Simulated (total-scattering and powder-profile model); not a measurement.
# What X-rays and neutrons weigh differently in KSbO₃

KSbO₃ (space group R3̄, No. 148), a = 5.361 Å and c = 18.211 Å. Both functions were computed from this structure, cut at Q = 27 Å⁻¹.

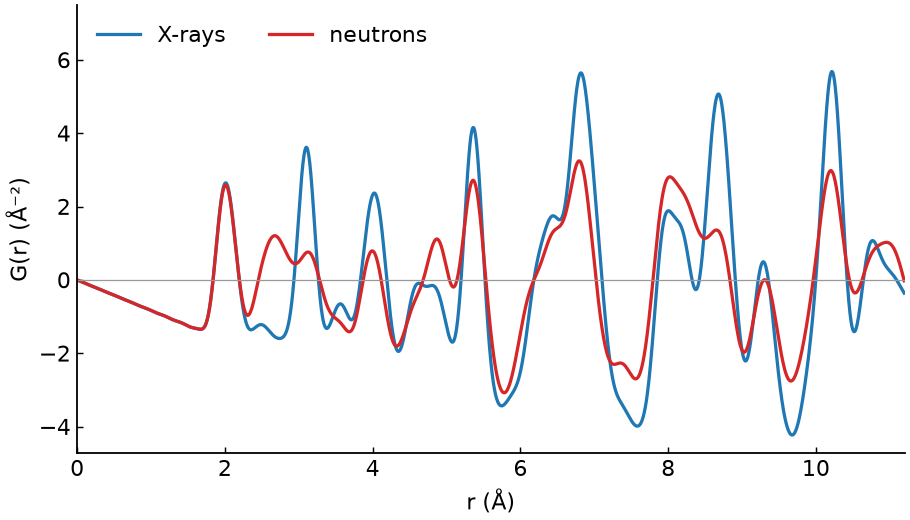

Every pair of atoms contributes at the same distance to both curves, but not with the same weight, since it counts by the product of what both atoms scatter. Sb–Sb pairs, nearest at 3.10 Å, have a weight of 7.36 with X-rays and 1.09 with neutrons (1 would be a pair of average scatterers). X-rays weigh atoms by their electrons (Sb 51, K 19 and O 8), neutrons by nuclear scattering lengths (Sb 5.6 fm, K 3.7 fm and O 5.8 fm).
